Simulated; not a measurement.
# ¹⁷O MAS NMR of BaBr₂·₂H₂O at two fields

BaBr₂·₂H₂O in the monoclinic space group C2/c. The field gradients at the nuclei come from a PBEsol calculation by the program. ¹⁷O has spin 5/2. Drawn is its central transition under fast spinning, to second order in the quadrupolar coupling, with 2.8 ppm of broadening; dotted lines mark the isotropic shift.

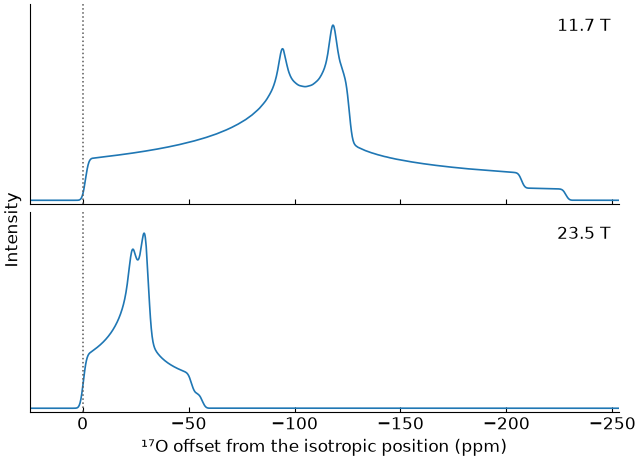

| site | neighbours | atoms in the computed cell | C_Q (MHz) | η |
| --- | --- | --- | --- | --- |
| O | the oxygen of a water molecule | 4 | 7.93 | 0.79 |

One site gives one such line: its steps and horns come from crystallites in all orientations, not from several sites. The second-order effect pulls the line to the right of its isotropic position, the centre of gravity of O by 99.7 ppm at 11.7 T and by 24.7 ppm at 23.5 T. In ppm it falls with the square of the field, so the line also narrows by the same factor, 4.0.

Cost of the run (SCF and fields at the nuclei, PBEsol, BaH4Br2O2, 18 atoms, k-mesh 3×3×3, cutoff 420 eV): 3.7 s of wall time on 8 threads of Arm Neoverse V1, shared host.
